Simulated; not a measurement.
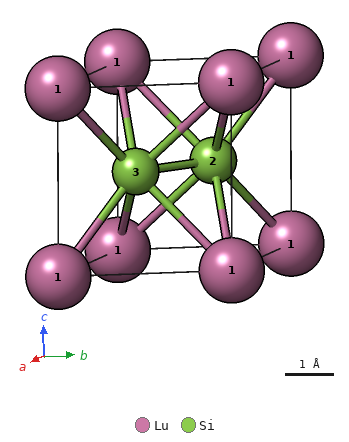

The structure as given in the input (ball-and-stick view of the cell of the calculation, seen slightly off an axis; atoms are numbered from 1 in the order of the input). An atom can appear more than once, as a periodic image.

## Field-gradient calculation, with input and output: LuSi₂

The run: field-gradient calculation of LuSi₂ (3 atoms in the cell). Method and program: DFT, PBEsol, PAW with the program's default frozen-core files, scalar-relativistic, no spin polarisation.

The structure derives from an entry of the Crystallography Open Database. It belongs to a series of runs on one base structure; here: equal xy, yz and zx shear strains of +1 %, PAW files. Figures and captions count atoms from 1; the log counts them from 0 in places.

## Input file
```yaml
crystal:
  lattice:
    - [3.7500020507, 0.0187500102, 0.0187500102]
    - [-1.8587630401, 3.238222035, 0.0068629801]
    - [0.02025, 0.02025, 4.05]
  atoms:
    - { symbol: Lu, position: [0.0, 0.0, 0.0] }
    - { symbol: Si, position: [0.3333333333, 0.6666666667, 0.5] }
    - { symbol: Si, position: [0.6666666667, 0.3333333333, 0.5] }
kpoints:
  mp_grid: { grid: [13, 13, 10] }
scf:
  occupations: { method: fermi_dirac, width: 0.05 }
hamiltonian:
  xc: pbesol
  pseudopotentials: { kind: paw }
output:
  forces: true
  stress: true
  eigenvalues: true
  efg: { contact_densities: true }
  write_density: true
  write_potential: true
  elf: true
  volumetric_format: npy
```

Run on 1 thread of Intel Xeon (Granite Rapids), 64 GiB of memory available, shared host.

Run as:
```bash
dft run input.yaml --threads 1 --pin off --max-ram 4096MiB --backend cpu --events-out ev --progress --plain --runs-dir out
```

## Output
```
Lu: output.efg is read without spin–orbit coupling, which moves field gradients at and beside such atoms by some per cent and up to a factor of two; PAW files take it under magnetization.noncollinear and magnetization.spin_orbit
Engine: dft, x86_64-unknown-linux-gnu
Pseudopotentials: kind: paw
Pseudopotential: Lu, paw, valence charge 25, recommended cutoff 420 eV (normal), Lu.paw
Pseudopotential: Si, paw, valence charge 4, recommended cutoff 420 eV (normal), Si.paw
Functional definition: PBEsol
  exchange = pbesol_x
  correlation = pbesol_c
Crystal: 3 atoms, lattice volume = 49.319 Å³
Basis set: ecut = 420 eV, 965 PW (Γ), exchange–correlation on 54×50×60 points (8 copies of the dense FFT grid, shifted against one another)
Bands: 21, of which v1, the nominal top of the filled ones, is band 17 counted from 1 (16 counted from 0)
Symmetry: 2 space group operations
Space group: P-1 (ITA 2), of the structure as read, at distance tolerance 3.7e-5 Å
k-points: 846 of 1690
Non-local potential: Lu, projectors of the file, l = 0: 3, l = 1: 2, l = 2: 2, l = 3: 3
Non-local potential: Si, projectors of the file, l = 0: 2, l = 1: 2, l = 2: 2
PAW form: soft (Blöchl's): semilocal exchange-correlation on the pseudo side does not see the compensation charge
PAW frozen core: Lu, regenerated for the run's functional, and the local potential with it (the file was generated under x = pbe(κ = 0.804, μ = 0.2195149727645171), c = pbe(β = 0.06672455060314922))
PAW frozen core: Si, regenerated for the run's functional, and the local potential with it (the file was generated under x = pbe(κ = 0.804, μ = 0.2195149727645171), c = pbe(β = 0.06672455060314922))
PAW one-centre angular grid: Lu, 590 points (default); XC on 64 Gauss nodes
PAW one-centre angular grid: Si, 110 points (default); XC on 64 Gauss nodes
Initial density: superposition of atomic densities (neutral atoms: chi_scale 0, normalization atom), corrected by the library's trained network
Initial wavefunctions: pseudopotential atomic-orbital guess
Functional: x = pbesol(κ = 0.804, μ = 0.12345679012345678), c = pbesol(β = 0.046)
SCF iter   1: F=—  HF=-15855.443144 eV  |F-HF|=—  |Δ(HF+E_count)|=         —  Δρ=2.82e-3  dr2=8.05e-3  ethr=1.77e-3  ⟨swp⟩=7.0  Hψ=108142  notcnv=0
preconditioner: auto → Kerker (q_TF=auto, 2.552 Å⁻¹)  [metal: Δε(μ)=0.004 eV  Ē_g=12.143 eV  σ=0.050 eV  W_gap=0.02  n_scr=20 (ndim 8)  ℏωp=29.4 eV  f_vac=0.000  D(μ)=1.84/eV (n_scr^D=20)]
SCF iter   2: F=—  HF=-15855.441656 eV  |F-HF|=—  |Δ(HF+E_count)|=   1.49e-3  Δρ=1.69e-3  dr2=2.91e-3  ethr=2.44e-5  ⟨swp⟩=2.2  Hψ=37985  notcnv=0  defer=2
SCF iter   3: F=—  HF=-15855.441035 eV  |F-HF|=—  |Δ(HF+E_count)|=   6.20e-4  Δρ=5.18e-4  dr2=9.21e-5  ethr=8.82e-6  ⟨swp⟩=2.0  Hψ=28406  notcnv=0  defer=2
SCF iter   4: F=—  HF=-15855.440908 eV  |F-HF|=—  |Δ(HF+E_count)|=   1.27e-4  Δρ=1.90e-4  dr2=1.82e-5  ethr=2.79e-7  ⟨swp⟩=3.2  Hψ=37994  notcnv=0  defer=2
SCF iter   5: F=—  HF=-15855.440903 eV  |F-HF|=—  |Δ(HF+E_count)|=   4.93e-6  Δρ=6.88e-5  dr2=2.29e-6  ethr=5.52e-8  ⟨swp⟩=2.0  Hψ=31800  notcnv=0  defer=2
SCF iter   6: F=—  HF=-15855.440903 eV  |F-HF|=—  |Δ(HF+E_count)|=   5.39e-7  Δρ=1.66e-5  dr2=1.72e-7  ethr=6.93e-9  ⟨swp⟩=2.0  Hψ=31461  notcnv=0  defer=2
SCF iter   7: F=-15855.440903 eV  HF=-15855.440903 eV  |F-HF|=2.96e-8  |Δ(HF+E_count)|=   3.92e-9  Δρ=5.65e-6  dr2=2.10e-8  ethr=3.03e-10  ⟨swp⟩=13.1  Hψ=198494  notcnv=0
SCF 1 converged in 7 iterations: F = -15855.440903 eV  dr2 = 2.10e-8
  greatest PAW one-centre occupation: 0.998 electrons in one spin orbital (limit 2), on the Lu atom at site 0 (counted from 0), in its partial waves of l = 0
SCF converged after 7 iterations
Free energy (F): -15855.440903 eV
Harris-Foulkes:  -15855.440903 eV  (|F-HF|=2.96e-8)
Internal energy: -15855.426313 eV  (E = F + TS)
E sigma→0 (E₀):  -15855.433608 eV
Entropy (-TS):   -0.014590 eV (-4.863 meV/atom)
Fermi energy:    14.831923 eV
--- Per-component energies (eV) ---
  E_band       = 81.193234
  E_kinetic    = 513.665822
  E_local      = -7256.952240  (includes V_loc(G=0)·N_el)
  E_nonlocal   = 633.733300
  E_hartree    = 3102.799539
  E_xc         = -332.514610
  E_vxc        = -359.853441  (∫ρ·V_xc dr)
  E_paw        = -8253.068240  (= ΣΔE_a)
  E_vpaw       = 344.997233  (= ΣTr[D̂ρ^β])
  E_aug_tail   = 0.000054  (compensation charges beyond the density's cutoff)
  E_ewald      = -4264.345226
  E_core_change = 1.255289  (= ΣΔE_core)
  E_smearing   = -0.014590  (= −TS)
  E_closure    = -0.000000  (closes the sum)
  Σ components = -15855.440903   (vs F -15855.440903, Δ=0.00e0)
--- Forces (eV/Å), atoms counted from 1 ---
  atom   1  Lu     0.00000000     0.00000000     0.00000000
  atom   2  Si    -0.22368364     0.00200794    -0.00233724
  atom   3  Si     0.22368364    -0.00200794     0.00233724
  max |Σ_I F_I| component: 0.00e0 eV/Å
--- Stress (GPa, compression-positive) ---
       22.276564      -0.540789      -0.523629
       -0.540789      22.204274      -0.525281
       -0.523629      -0.525281      -4.676950
  P = ⅓ Tr σ = 13.2680 GPa (132.680 kbar)
--- PAW observables at the nuclei: V_zz in 10²¹ V/m², potentials from the cell's mean, atoms counted from 1 ---
  atom   1  Lu V_zz =    +1.813304   η = 0.6805   by run symmetry: allowed
            electrostatic potential = -13870.593976 V   contact ρ = 6955983.814005 e/Å³
  atom   2  Si V_zz =    +0.369754   η = 0.5976   by run symmetry: allowed
            electrostatic potential = -1367.335743 V   contact ρ = 12760.097362 e/Å³
  atom   3  Si V_zz =    +0.369754   η = 0.5976   by run symmetry: allowed
            electrostatic potential = -1367.335743 V   contact ρ = 12760.097362 e/Å³
--- Band table (eV; the first three rows and the last of 846) ---
  k-point 0: bands = ["-41.4545", "-12.2266", "-12.1081", "-12.0976", "1.2130", "9.6011", "9.6413", "9.6686", "9.6706", "9.6753", "9.6764", "9.7393", "11.3021", "11.3622", "11.4454", "12.3452", "15.4450", "15.9438", "16.0806", "17.6242", "17.6653"]
  k-point 1: bands = ["-41.4544", "-12.2362", "-12.1075", "-12.0969", "1.2961", "9.5691", "9.6426", "9.6664", "9.6680", "9.6720", "9.6740", "9.7393", "10.5894", "11.3712", "11.4299", "13.2269", "15.4325", "15.5318", "15.6301", "18.0743", "18.1562"]
  k-point 2: bands = ["-41.4541", "-12.2610", "-12.1057", "-12.0951", "1.5279", "9.1944", "9.6451", "9.6461", "9.6477", "9.6812", "9.6831", "9.7394", "9.8049", "11.5646", "11.6196", "14.4036", "14.7879", "14.8843", "15.7250", "17.2272", "17.3162"]
  k-point 845: bands = ["-41.4482", "-12.2944", "-12.2025", "-12.1483", "3.7155", "5.8361", "9.4325", "9.6437", "9.6864", "9.6876", "9.6965", "9.7114", "9.7227", "10.1998", "11.2186", "12.6428", "14.5078", "16.3340", "17.0770", "17.9168", "19.1311"]
```

## File rho_z.tsv
```
# z_ang	rho[e/angstrom^3]
# format = dft-planar-average/11
# lattice	3.750002051	0.018750010	0.018750010
# lattice	-1.858763040	3.238222035	0.006862980
# lattice	0.020250000	0.020250000	4.050000000
# sites	3
# site	71	0.000000000	0.000000000	0.000000000
# site	14	0.020950323	2.175189694	2.035825323
# site	14	1.890538687	1.102032352	2.039787667
0.000000	2.336231e0
0.135003	2.127756e0
0.270007	1.627164e0
0.405010	1.083763e0
0.540013	6.694856e-1
0.675017	4.213150e-1
0.810020	3.021391e-1
0.945024	2.624281e-1
1.080027	2.639906e-1
1.215030	2.835543e-1
1.350034	3.075302e-1
1.485037	3.266686e-1
1.620040	3.374347e-1
1.755044	3.415682e-1
1.890047	3.424675e-1
2.025051	3.425504e-1
2.160054	3.424675e-1
2.295057	3.415682e-1
2.430061	3.374347e-1
2.565064	3.266686e-1
2.700067	3.075302e-1
2.835071	2.835543e-1
2.970074	2.639906e-1
3.105078	2.624281e-1
3.240081	3.021391e-1
3.375084	4.213150e-1
3.510088	6.694856e-1
3.645091	1.083763e0
3.780094	1.627164e0
3.915098	2.127756e0
```

## File v_z.tsv
```
# z_ang	v_es[eV]	v_tot[eV]
# format = dft-planar-average/11
# xc	pbesol
# density_cutoff_ev	1680
# datasets	Lu=:simpson_from_first_knot:soft:shift=-1045822	Si=:simpson_from_first_knot:soft:shift=-540422
# lattice	3.750002051	0.018750010	0.018750010
# lattice	-1.858763040	3.238222035	0.006862980
# lattice	0.020250000	0.020250000	4.050000000
# sites	3
# site	71	0.000000000	0.000000000	0.000000000
# site	14	0.020950323	2.175189694	2.035825323
# site	14	1.890538687	1.102032352	2.039787667
0.000000	5.314362e-1	-1.149961e1
0.135003	1.008877e0	-1.093811e1
0.270007	2.355401e0	-9.359008e0
0.405010	4.329771e0	-7.035031e0
0.540013	6.595364e0	-4.379962e0
0.675017	8.778936e0	-1.849759e0
0.810020	1.049594e1	9.571295e-2
0.945024	1.138192e1	1.045754e0
1.080027	1.129064e1	8.435665e-1
1.215030	1.020540e1	-5.093786e-1
1.350034	7.918232e0	-3.118991e0
1.485037	4.758583e0	-6.714793e0
1.620040	1.493578e0	-1.056896e1
1.755044	-1.267821e0	-1.386299e1
1.890047	-3.098356e0	-1.603294e1
2.025051	-3.738792e0	-1.679266e1
2.160054	-3.098356e0	-1.603294e1
2.295057	-1.267821e0	-1.386299e1
2.430061	1.493578e0	-1.056896e1
2.565064	4.758583e0	-6.714793e0
2.700067	7.918232e0	-3.118991e0
2.835071	1.020540e1	-5.093786e-1
2.970074	1.129064e1	8.435665e-1
3.105078	1.138192e1	1.045754e0
3.240081	1.049594e1	9.571295e-2
3.375084	8.778936e0	-1.849759e0
3.510088	6.595364e0	-4.379962e0
3.645091	4.329771e0	-7.035031e0
3.780094	2.355401e0	-9.359008e0
3.915098	1.008877e0	-1.093811e1
```

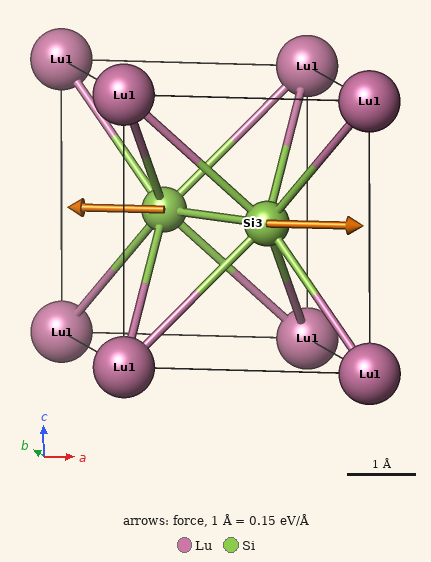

Forces on the atoms as orange arrows (ball-and-stick view of the cell of the calculation, seen slightly off an axis; atoms are numbered from 1 in the order of the input). The largest act on Si2, Si3 (0.22 eV/Å). The geometry is not a stationary point of this energy.

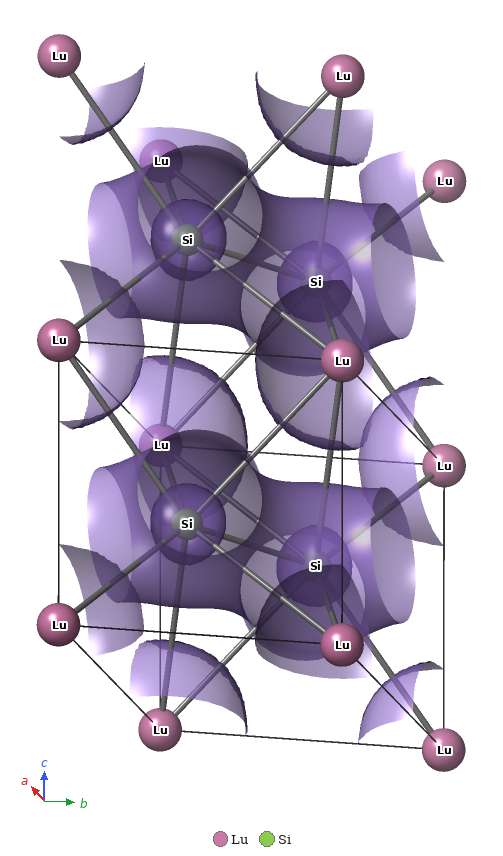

Isosurface of the valence charge density (pseudo) at 0.3 e/Å³ (purple), seen at an oblique angle. Sticks mark near contacts. The outline is the cell set on symmetry axes. At this value the density is joined into sheets; it holds about 85 % of the electrons treated as valence. It is pinched off along the Lu–Si (2.95 Å) and Lu–Si (2.99 Å) contacts. On the grid the lowest density along these lines, outside the cores, is 0.58 e/Å³ (Si–Si, 2.16 Å), 0.21 e/Å³ (Lu–Si, 2.95 Å) and 0.19 e/Å³ (Lu–Si, 2.99 Å). Core electrons are frozen (PAW), so the fields are smoothed inside the atomic spheres.

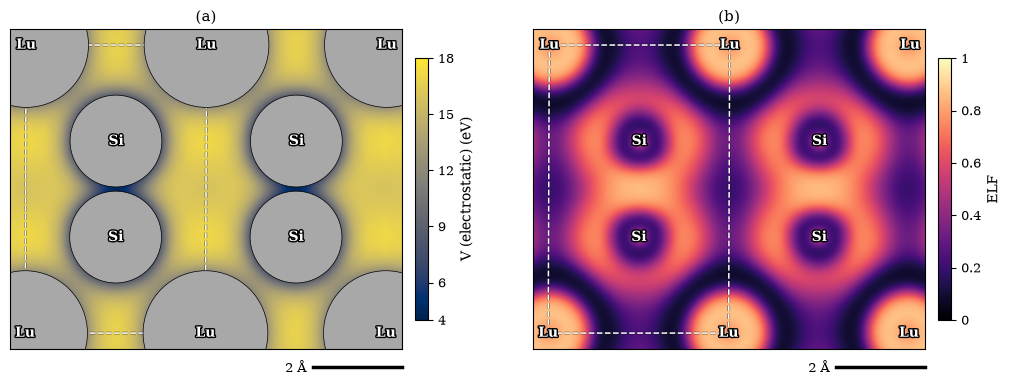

(a) electrostatic potential (local pseudopotential plus Hartree) felt by an electron; (b) ELF on the (110) plane of the conventional cell. Grey discs, where drawn, cover atomic cores. Lu–Si (2.96 Å): the ELF is about 0.25 at the midpoint; a polar contact without a shared pair, in a metal. Lu–Si (2.96 Å): the ELF is about 0.25 at the midpoint (a polar contact without a shared pair, in a metal). The strong features right at Lu lie inside the PAW spheres (semicore, d or f shells) and say nothing about bonding. Outside the cores the potential energy rises away from the atoms and is highest about 2.0 Å from the nearest atoms; outside the discs it spans about 13 eV, and its zero is arbitrary.

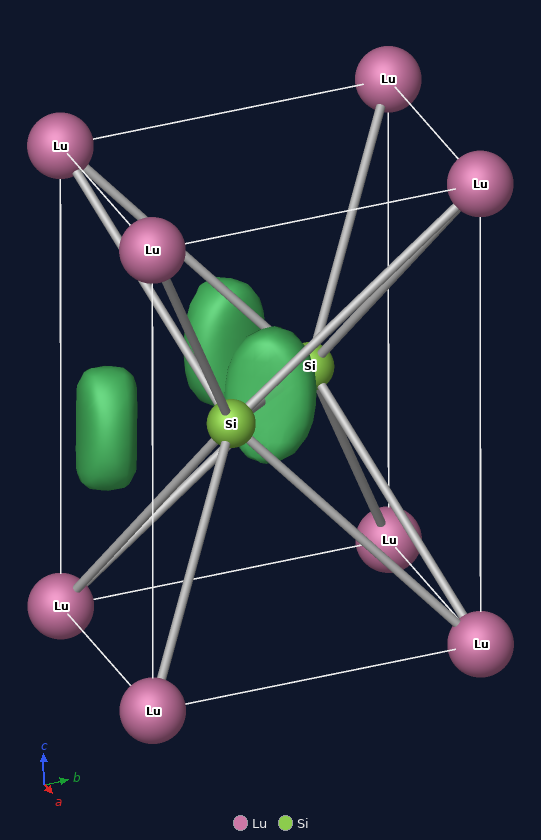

Isosurface of the ELF at 0.8 (green), seen slightly off an axis. Core shells and regions of very low density are left out. Sticks mark near contacts. The outline is the cell set on symmetry axes. Along the contacts the grid gives the following. Si–Si (2.16 Å): the ELF peaks at about 0.85 between the atoms (localised, shared-pair bonding). Lu–Si (2.95 Å): the ELF is about 0.25 at the midpoint; a polar contact without a shared pair, in a metal.

## Results in brief

- outcome: converged
- space group (tolerance 0.01 Å): P-1 (2)
- electrons treated: 33
- free energy: −15855.4409 eV
- Fermi energy: 14.832 eV
- pressure: 13.27 GPa
- field gradient V_zz (10²¹ V/m²): Lu 1.81, Si 0.37, Si 0.37
- largest force (length of the vector): 0.224 eV/Å
- wall time: 34 s
- peak memory: 0.96 GiB

## Notes

Warnings of the run: the field gradients leave out spin–orbit coupling.
